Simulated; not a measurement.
Run report: Ti3Al3H, single-point calculation

Ti3Al3H (slab, 14 atoms in the cell), computed with DFT PBE, scalar-relativistic, plane waves, PAW, PAW set soft_1, no spin polarisation.

The structure derives from an entry of the Crystallography Open Database. Figures and captions count atoms from 1; the log counts them from 0 in places.

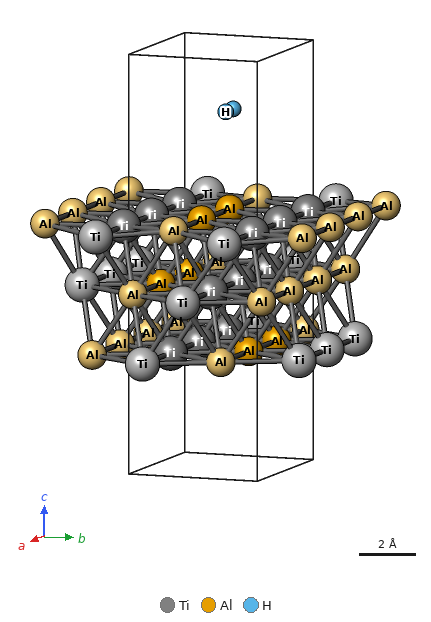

Figure 1. The structure (ball-and-stick view of the cell of the calculation, with the vacuum cut short, seen slightly off an axis; neighbours outside the cell are drawn fainter). An atom can appear more than once, as a periodic image.

**Input**
```yaml
crystal:
  lattice:
    - [5.6437148484, 0.0, 0.0]
    - [0.0, 4.9580382202, 0.0]
    - [0.0, 0.0, 22.6871503857]
  atoms:
    - { symbol: Ti, position: [0.0, 0.32392942, 0.1763112569] }
    - { symbol: Ti, position: [0.5, 0.32392942, 0.1763112569] }
    - { symbol: Al, position: [0.25, 0.82392942, 0.1763112569] }
    - { symbol: Al, position: [0.75, 0.82392942, 0.1763112569] }
    - { symbol: Ti, position: [0.0, 0.6376472275, 0.2779350623] }
    - { symbol: Ti, position: [0.5, 0.6376472275, 0.2779350623] }
    - { symbol: Al, position: [0.25, 0.1401678759, 0.27702018] }
    - { symbol: Al, position: [0.75, 0.1401678759, 0.27702018] }
    - { symbol: Ti, position: [0.0, 0.9594831277, 0.376005971] }
    - { symbol: Ti, position: [0.5, 0.9594831277, 0.376005971] }
    - { symbol: Al, position: [0.25, 0.4565330429, 0.3829106008] }
    - { symbol: Al, position: [0.75, 0.4565330429, 0.3829106008] }
    - { symbol: H, position: [0.1835544034, 0.4565330429, 0.5415907321] }
    - { symbol: H, position: [0.3164455966, 0.4565330429, 0.5415907321] }
basis:
  ecutwfc: 420
kpoints:
  mp_grid: { grid: [5, 6, 1] }
hamiltonian:
  xc: pbe
  pseudopotentials: { kind: paw, paw: { folder: soft_1 } }
scf:
  occupations: { method: gaussian, width: 0.1 }
output:
  forces: true
  eigenvalues: true
  write_density: true
  write_potential: true
  elf: true
  volumetric_format: npy
efield:
  axis: 3
  dipole_correction: true
  ramp_width: 0.04
```

Run as:
```bash
dft run input.yaml --threads 4 --pin off --max-ram 12288MiB --backend cpu --events-out ev --progress --plain --runs-dir out
```

**The program's output**
```
Engine: dft, aarch64-unknown-linux-gnu
Pseudopotentials: kind: paw
Pseudopotential: Ti, paw, valence charge 12, recommended cutoff 420 eV (normal), [file]
Pseudopotential: Al, paw, valence charge 3, recommended cutoff 420 eV (normal), [file]
Pseudopotential: H, paw, valence charge 1, recommended cutoff 420 eV (normal), [file]
Functional definition: PBE
  parameter kappa = 0.804
  parameter beta = 0.06672455060314922
  exchange = pbe_x(kappa = kappa, mu = beta*pi^2/3)
  correlation = pbe_c(beta = beta)
Crystal: 14 atoms, lattice volume = 634.826 Å³
Basis set: ecut = 420 eV, 12453 PW (Γ), exchange–correlation on 80×72×320 points (8 copies of the dense FFT grid, shifted against one another)
Bands: 60, of which v1, the nominal top of the filled ones, is band 46 counted from 1 (45 counted from 0)
Symmetry: 2 space group operations
Space group: Pm (ITA 6), of the structure as read, at distance tolerance 8.6e-5 Å
k-points: 12 of 30 (time reversal used)
Non-local potential: Ti, projectors of the file, l = 0: 3, l = 1: 2, l = 2: 3, l = 3: 1
Non-local potential: Al, projectors of the file, l = 0: 2, l = 1: 2, l = 2: 1
Non-local potential: H, projectors of the file, l = 0: 2, l = 1: 1
PAW form: soft (Blöchl's): semilocal exchange-correlation on the pseudo side does not see the compensation charge
PAW one-centre angular grid: Ti, 590 points (default); XC on 64 Gauss nodes
PAW one-centre angular grid: Al, 110 points (default); XC on 64 Gauss nodes
PAW one-centre angular grid: H, 110 points (default); XC on 64 Gauss nodes
Initial wavefunctions: pseudopotential atomic-orbital guess
Functional: x = pbe(κ = 0.804, μ = 0.2195149727645171), c = pbe(β = 0.06672455060314922)
SCF iter   1: F=—  HF=-18260.388124 eV  |F-HF|=—  |Δ(HF+E_count)|=         —  Δρ=3.97e-2  dr2=5.37e1  ethr=3.10e-3  p=-0.000 e·Å  D=-3.97e-7 V/Å  ΔV_dip=0.00 eV  dr2_dipole=7.58e-2  V_vac-E_F(+/−)=7.60/7.60 eV  ⟨swp⟩=8.2  Hψ=3631  notcnv=0
efield: sawtooth ramp at fractional position 0.8390 (placed from the atoms, in the widest stretch of the axis that holds none; the zero of the levels goes with the place), width 0.0400; the density the first Hamiltonian is built on has a dipole p = -0.000 e·Å; the dipole correction subtracts the counter field D = -3.97e-7 V/Å, which shifts the + side's vacuum level by +0.00 eV against the − side's; the planar-averaged density in the ramp window peaks in size at 9.4e-7 e/Å³
preconditioner: auto → LDOS  [metal: Δε(μ)=0.015 eV  Ē_g=4.075 eV  σ=0.100 eV  W_gap=0.08  n_scr=86 (ndim 8)  ℏωp=9.8 eV  f_vac=0.534  D(μ)=9.30/eV (n_scr^D=42)  β→1.0]
SCF iter   2: F=—  HF=-18255.725514 eV  |F-HF|=—  |Δ(HF+E_count)|=    4.66e0  Δρ=3.42e-2  dr2=3.70e1  ethr=3.10e-3  p=0.011 e·Å  D=3.22e-3 V/Å  ΔV_dip=-0.07 eV  dr2_dipole=1.04e-1  V_vac-E_F(+/−)=3.26/3.33 eV  ⟨swp⟩=4.2  Hψ=2058  notcnv=0  defer=66
SCF iter   3: F=—  HF=-18253.842550 eV  |F-HF|=—  |Δ(HF+E_count)|=    1.88e0  Δρ=8.06e-3  dr2=2.14e0  ethr=3.10e-3  p=0.013 e·Å  D=3.82e-3 V/Å  ΔV_dip=-0.09 eV  dr2_dipole=1.20e-2  V_vac-E_F(+/−)=4.97/5.05 eV  ⟨swp⟩=3.8  Hψ=1647  notcnv=0  defer=59
SCF iter   4: F=—  HF=-18253.692028 eV  |F-HF|=—  |Δ(HF+E_count)|=   1.51e-1  Δρ=2.41e-3  dr2=1.12e-1  ethr=2.32e-3  p=-0.007 e·Å  D=-1.96e-3 V/Å  ΔV_dip=0.04 eV  dr2_dipole=3.60e-3  V_vac-E_F(+/−)=4.48/4.44 eV  ⟨swp⟩=2.2  Hψ=907  notcnv=0  defer=57
SCF iter   5: F=—  HF=-18253.689242 eV  |F-HF|=—  |Δ(HF+E_count)|=   2.79e-3  Δρ=1.55e-3  dr2=4.13e-2  ethr=1.22e-4  p=-0.012 e·Å  D=-3.28e-3 V/Å  ΔV_dip=0.07 eV  dr2_dipole=1.24e-3  V_vac-E_F(+/−)=4.25/4.17 eV  ⟨swp⟩=3.1  Hψ=1201  notcnv=0  defer=57
SCF iter   6: F=—  HF=-18253.690926 eV  |F-HF|=—  |Δ(HF+E_count)|=   1.68e-3  Δρ=6.47e-4  dr2=9.98e-3  ethr=4.49e-5  p=-0.010 e·Å  D=-2.92e-3 V/Å  ΔV_dip=0.07 eV  dr2_dipole=2.07e-4  V_vac-E_F(+/−)=4.24/4.17 eV  ⟨swp⟩=1.4  Hψ=815  notcnv=0  defer=57
SCF iter   7: F=—  HF=-18253.691008 eV  |F-HF|=—  |Δ(HF+E_count)|=   8.24e-5  Δρ=2.28e-4  dr2=8.03e-4  ethr=1.09e-5  p=-0.010 e·Å  D=-2.72e-3 V/Å  ΔV_dip=0.06 eV  dr2_dipole=6.25e-5  V_vac-E_F(+/−)=4.24/4.18 eV  ⟨swp⟩=1.8  Hψ=784  notcnv=0  defer=57
SCF iter   8: F=—  HF=-18253.691161 eV  |F-HF|=—  |Δ(HF+E_count)|=   1.53e-4  Δρ=7.27e-5  dr2=5.91e-5  ethr=8.73e-7  p=-0.009 e·Å  D=-2.45e-3 V/Å  ΔV_dip=0.06 eV  dr2_dipole=3.20e-8  V_vac-E_F(+/−)=4.24/4.18 eV  ⟨swp⟩=2.0  Hψ=864  notcnv=0  defer=57
SCF iter   9: F=—  HF=-18253.691061 eV  |F-HF|=—  |Δ(HF+E_count)|=   1.00e-4  Δρ=2.51e-5  dr2=4.06e-6  ethr=6.42e-8  p=-0.008 e·Å  D=-2.40e-3 V/Å  ΔV_dip=0.05 eV  dr2_dipole=2.22e-8  V_vac-E_F(+/−)=4.24/4.18 eV  ⟨swp⟩=2.0  Hψ=888  notcnv=0  defer=57
SCF iter  10: F=—  HF=-18253.691065 eV  |F-HF|=—  |Δ(HF+E_count)|=   4.48e-6  Δρ=8.38e-6  dr2=3.06e-7  ethr=4.42e-9  p=-0.008 e·Å  D=-2.37e-3 V/Å  ΔV_dip=0.05 eV  dr2_dipole=1.28e-11  V_vac-E_F(+/−)=4.24/4.18 eV  ⟨swp⟩=2.4  Hψ=1109  notcnv=0  defer=57
SCF iter  11: F=-18253.691066 eV  HF=-18253.691066 eV  |F-HF|=5.28e-8  |Δ(HF+E_count)|=   7.59e-7  Δρ=2.70e-6  dr2=6.31e-8  ethr=1.09e-10  p=-0.008 e·Å  D=-2.35e-3 V/Å  ΔV_dip=0.05 eV  dr2_dipole=2.54e-9  V_vac-E_F(+/−)=4.24/4.18 eV  ⟨swp⟩=24.7  Hψ=6496  notcnv=0
SCF 1 converged in 11 iterations: F = -18253.691066 eV  dr2 = 6.31e-8
  greatest PAW one-centre occupation: 0.999 electrons in one spin orbital (limit 2), on the Ti atom at site 9 (counted from 0), in its partial waves of l = 0
```

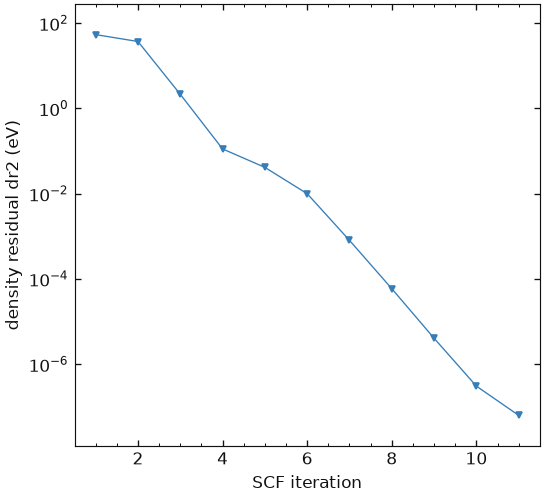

Figure 2. Convergence of the self-consistent field: density residual dr2 against the SCF iteration. The residual falls at every step.

```
WARN: The output density's exchange-correlation potential varies sharply where the density is thin. Do not read a vacuum level from v_tot or v_xc, or from such a field of the output density. On a cell that repeats whose density bears no net charge and no dipole along the vacuum's axis use v_es (v_loc + v_h of the components); under efield.dipole_correction with no amplitude use v_es + v_field, which holds any external_charges[].barrier, or the levels of the report's work_function block, which leave it out; under a non-zero efield.amplitude the vacuum is tilted and has no level; on a cell that repeats and bears such a dipole with no correction it is tilted too, and efield.dipole_correction with no amplitude gives each side of its ramp a level where efield: is served; in a cell that repeats whose density bears a net charge (total_charge, or a fill off its count) it is curved and has none; of a slab under crystal.periodic whose density bears no net charge use v_es, which has a level on each side, short of where the two are joined; of another it falls or rises all the way out and has none; of a slab beside external_charges read slab_vacuum_level instead, which it has where they leave it neutral. The grid or the basis barely resolves most such structure, and the values can differ between equally converged runs; as a rule a tighter scf.convergence.dr2_threshold does not remove it. Where the density itself ripples (under the LDA too) a higher basis.ecutwfc lessens it. The files hold the spikes' plane waves up to the density's cutoff. Files: v_tot_of_output_density and the like, and their columns of v_z.tsv (output.write_potential); v_xc_of_output_density and the like, and their columns of v_comp_z.tsv (output.write_potential_components). Measured: with its Gaussian average of σ = 0.25 Å subtracted twice, the exchange-correlation potential is over 0.1 eV at 1240 of the grid points where the equally averaged density (valence and model cores) is under 1e-3 e/Å³, and 0.923 eV at the most among them, at an averaged density of 8.5e-4 e/Å³. The input density's (outcome.potential() and, of a run that writes arrays, v_tot and v_xc) is over 0.1 eV, so measured, at 1334 points of its own thin density, 0.919 eV at the most. See output.write_potential in the manual, Limitations
SCF converged after 11 iterations
Free energy (F): -18253.691066 eV
Harris-Foulkes:  -18253.691066 eV  (|F-HF|=5.28e-8)
Internal energy: -18253.618631 eV  (E = F + TS)
E sigma→0 (E₀):  -18253.654848 eV
Entropy (-TS):   -0.072435 eV (-5.174 meV/atom)
Fermi energy:    0.586652 eV
Dipole field:    D = -0.002391 V/Å  (p = -0.008390 e·Å, saw-weighted, corrected)
Work function:   Φ+ = 4.2367 eV   Φ− = 4.1824 eV
Levels:          The Fermi level and band energies are counted from a zero that moves with the ramp; work functions are not
--- Per-component energies (eV) ---
  E_band       = -1930.478937
  E_kinetic    = 1840.856626
  E_local      = -56080.945329  (includes V_loc(G=0)·N_el)
  E_nonlocal   = 430.741297
  E_hartree    = 27003.878187
  E_xc         = -934.294008
  E_vxc        = -1061.607967  (∫ρ·V_xc dr)
  E_paw        = -9072.591779  (= ΣΔE_a)
  E_vpaw       = -1066.878405  (= ΣTr[D̂ρ^β])
  E_aug_tail   = -0.002492  (compensation charges beyond the density's cutoff)
  E_efield     = 0.000010  (sawtooth field / dipole correction)
  E_vefield    = -0.379598  (∫n·V_field dr)
  E_ewald      = 18558.738857
  E_smearing   = -0.072435  (= −TS)
  E_closure    = -0.000000  (closes the sum)
  Σ components = -18253.691066   (vs F -18253.691066, Δ=0.00e0)
--- Forces (eV/Å), atoms counted from 1 ---
  atom   1  Ti    -0.00087473    -0.00501595     0.30307713
  atom   2  Ti     0.00087473    -0.00501595     0.30307713
  atom   3  Al     0.00000000     0.00453880    -0.30316166
  atom   4  Al     0.00000000     0.00352757    -0.30369991
  atom   5  Ti     0.00070576     0.00036225    -0.00078328
  atom   6  Ti    -0.00070576     0.00036225    -0.00078328
  atom   7  Al     0.00000000     0.00330346    -0.00006747
  atom   8  Al     0.00000000    -0.00011510     0.00141271
  atom   9  Ti     0.00075007     0.00220718    -0.01444232
  atom  10  Ti    -0.00075007     0.00220718    -0.01444232
  atom  11  Al     0.00000000    -0.00806655    -0.02603848
  atom  12  Al     0.00000000     0.00034918     0.00411544
  atom  13  H     -0.03017808     0.00067662     0.02590384
  atom  14  H      0.03017808     0.00067662     0.02590384
  max |Σ_I F_I| component: 7.14e-5 eV/Å
--- Band table (eV; the first three rows and the last of 12) ---
  k-point 0: bands = ["-56.3035", "-56.2471", "-56.2287", "-56.1721", "-55.8859", "-55.8284", "-32.7484", "-32.6945", "-32.6637", "-32.6446", "-32.6090", "-32.5957", "-32.5899", "-32.5335", "-32.5073", "-32.4522", "-32.3297", "-32.2952", "-32.2382", "-32.1874", "-32.1372", "-32.0484", "-32.0002", "-31.8655", "-7.8559", "-6.3366", "-5.5790", "-4.7079", "-3.6809", "-3.3689", "-2.7288", "-2.0433", "-1.7431", "-1.6309", "-1.5737", "-1.5214", "-1.2847", "-1.1126", "-1.0125", "-0.9708", "-0.5124", "-0.2379", "-0.0604", "0.0664", "0.2350", "0.3918", "0.5375", "0.6148", "0.7608", "1.4599", "1.6078", "1.8164", "2.0617", "2.1249", "2.2391", "2.4430", "2.5107", "2.5889", "2.6682", "2.6796"]
  k-point 1: bands = ["-56.3035", "-56.2471", "-56.2287", "-56.1721", "-55.8859", "-55.8284", "-32.7486", "-32.6946", "-32.6638", "-32.6445", "-32.6090", "-32.5956", "-32.5905", "-32.5338", "-32.5078", "-32.4524", "-32.3297", "-32.2951", "-32.2381", "-32.1874", "-32.1372", "-32.0484", "-32.0001", "-31.8655", "-7.6938", "-6.2159", "-5.5705", "-4.6824", "-3.7431", "-3.1983", "-2.7674", "-2.6991", "-2.0168", "-1.9127", "-1.8811", "-1.3763", "-1.0492", "-0.9622", "-0.7978", "-0.6729", "-0.2607", "-0.1539", "-0.1228", "0.0895", "0.2261", "0.2951", "0.5262", "0.6801", "0.9183", "1.3197", "1.4943", "1.7145", "1.9365", "2.0886", "2.0918", "2.4209", "2.4331", "2.6144", "2.7181", "2.7885"]
  k-point 2: bands = ["-56.3034", "-56.2471", "-56.2287", "-56.1721", "-55.8859", "-55.8284", "-32.7491", "-32.6948", "-32.6640", "-32.6443", "-32.6092", "-32.5954", "-32.5917", "-32.5344", "-32.5086", "-32.4528", "-32.3296", "-32.2949", "-32.2377", "-32.1873", "-32.1371", "-32.0483", "-32.0000", "-31.8655", "-7.2515", "-6.0162", "-5.5561", "-4.7573", "-3.8577", "-3.4145", "-2.8210", "-2.7401", "-2.6785", "-2.2630", "-1.6905", "-1.4853", "-0.9769", "-0.9490", "-0.7730", "-0.2854", "-0.2081", "-0.0471", "0.0810", "0.2565", "0.3375", "0.4579", "0.6216", "0.8926", "1.0908", "1.1510", "1.2097", "1.5202", "1.6016", "1.6087", "1.7165", "2.1821", "2.4124", "2.4129", "2.5254", "2.6271"]
  k-point 11: bands = ["-56.2841", "-56.2667", "-56.2092", "-56.1917", "-55.8662", "-55.8484", "-32.7306", "-32.7138", "-32.6452", "-32.6283", "-32.5725", "-32.5547", "-32.4898", "-32.4891", "-32.4725", "-32.4398", "-32.3480", "-32.2983", "-32.2751", "-32.2574", "-32.1722", "-32.0317", "-32.0287", "-32.0167", "-6.2347", "-5.5753", "-5.4967", "-5.4260", "-4.6514", "-4.1042", "-3.4620", "-3.1066", "-2.2450", "-1.7880", "-1.3927", "-1.0049", "-0.6972", "-0.4925", "-0.3578", "-0.1222", "-0.0639", "0.0140", "0.2859", "0.3967", "0.5552", "0.6554", "0.7053", "0.7915", "0.8413", "1.0165", "1.1061", "1.1533", "1.2829", "1.3704", "1.4223", "1.6249", "1.6960", "1.9307", "2.1139", "2.4213"]
```

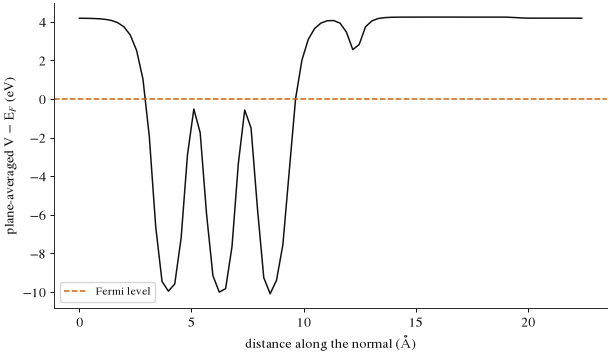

Figure 3. Plane average of the electrostatic potential energy of an electron across the cell, from the Fermi level. The vacuum level lies 4.24 eV above the Fermi level on the upper side and 4.18 eV on the lower.

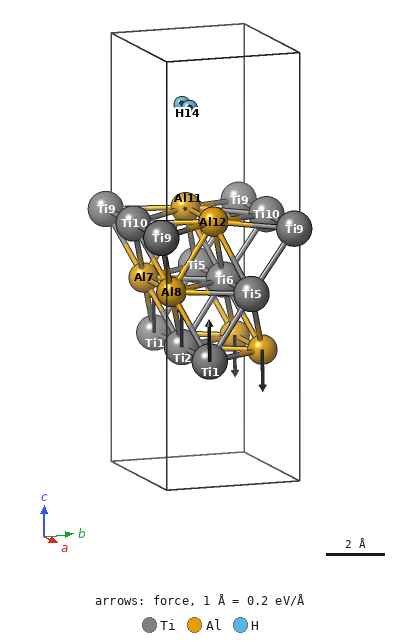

Figure 4. Forces on the atoms as black arrows (ball-and-stick view of the cell of the calculation, with the vacuum cut short, seen slightly off an axis; atoms are numbered from 1 in the order of the input); the smallest are left out. The largest act on Al3, Al4 (0.30 eV/Å); Ti1, Ti2 (0.30 eV/Å). The geometry is not a stationary point of this energy.

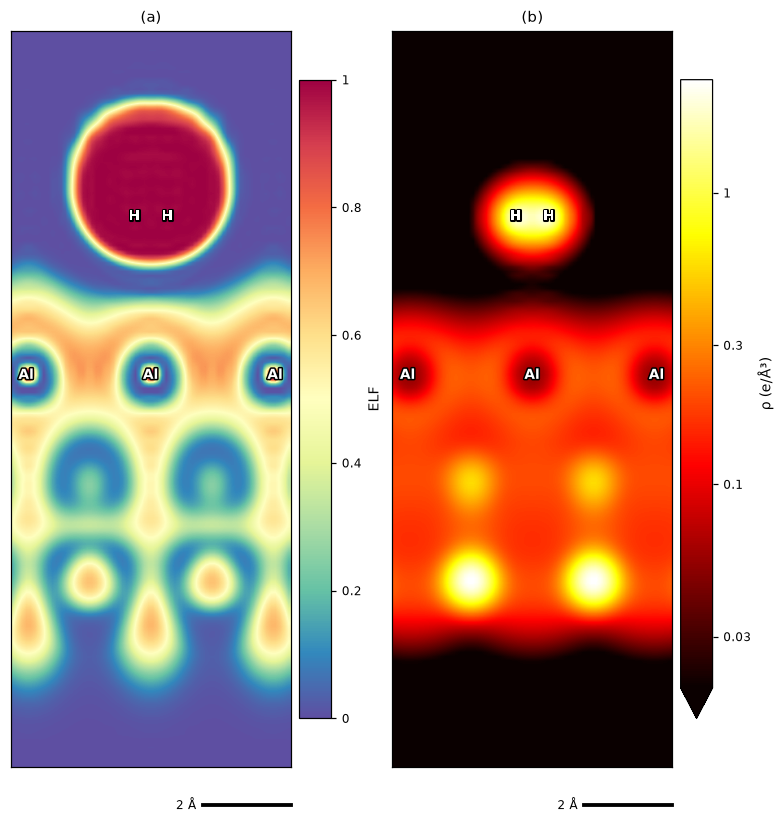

Figure 5. (a) ELF; (b) valence pseudo-density on the (010) plane of the calculation cell, a cut from vacuum to vacuum. Atoms in the plane: Al and H. H–H (0.75 Å): ρ is about 1.7 e/Å³ halfway; the ELF is about 1 at the midpoint; a covalent bond by its length. Al–Al (2.82 Å): ρ is about 0.22 e/Å³ halfway; the ELF peaks at about 0.75 between the atoms (a shared electron pair). The density dies away to nearly zero in the vacuum. In a PAW calculation such maps are meaningful between the atoms, not at the nuclei.

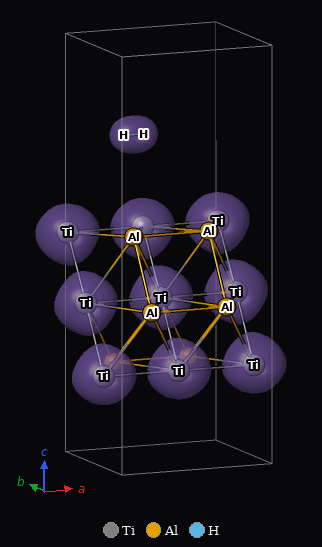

Figure 6. Isosurface of the valence electron density at 0.3 e/Å³ (purple), seen slightly off an axis. Sticks mark near contacts. At this value the density breaks into separate islands; it holds about 65 % of the electrons treated as valence (semicore included). It is pinched off along the Ti–Ti (2.74 Å), Al–Al (2.77 Å) and Ti–Al (2.80 Å) contacts. On the grid the lowest density along these lines, outside the cores, is 1.7 e/Å³ (H–H, 0.75 Å), 0.25 e/Å³ (Ti–Ti, 2.74 Å), 0.22 e/Å³ (Al–Al, 2.77 Å) and 0.21 e/Å³ (Ti–Al, 2.80 Å).

**Summary**

| quantity | value |
| --- | --- |
| outcome | converged |
| electrons treated | 92 |
| free energy | −18253.6911 eV |
| work function, top face | 4.24 eV |
| work function, bottom face | 4.18 eV |
| Fermi energy | 0.587 eV |
| gap on the k-point mesh | none (metallic) |
| work function (upper face) | 4.24 eV |
| largest force (length of the vector) | 0.304 eV/Å |
| hardware | 4 threads of Arm Neoverse V2, 24 GiB of memory available, shared host |
| wall time | 21 s (CPU time 79 s) |
| peak memory | 1.3 GiB |

The program warns: the exchange-correlation potential is rough where the density is thin.
